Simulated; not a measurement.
# Electron bands of CsPbBr₃, by element

CsPbBr₃ (space group Pm3̄m, No. 221), with a = 5.870 Å. A PBE calculation with spin–orbit coupling by the program (a plane-wave cutoff of 420 eV and 4 × 4 × 4 k-points). The size of the dots shows how much of each state lies on each element, as shares of the weight projected on atoms.

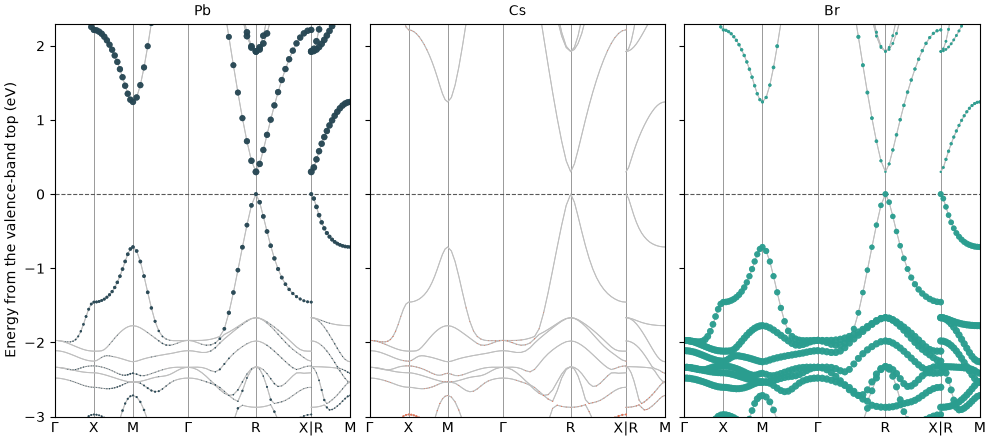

At the valence-band top, at R, 69 % of the weight lies on Br and 31 % on Pb. At the conduction-band bottom, at R, 91 % of the weight lies on Pb and 9 % on Br. Both band edges lie at R on this path. The gap is 0.30 eV and direct on this path, to within 0.01 eV. Gaps from PBE tend to fall short of measured ones, often by a third or more.

The run (SCF, bands and DOS, PBE, spin-orbit, CsPbBr3, 5 atoms, k-mesh 4×4×4, cutoff 420 eV, dense mesh 8×8×8) took 4.6 min on 2 threads of Arm Neoverse V2, shared host.
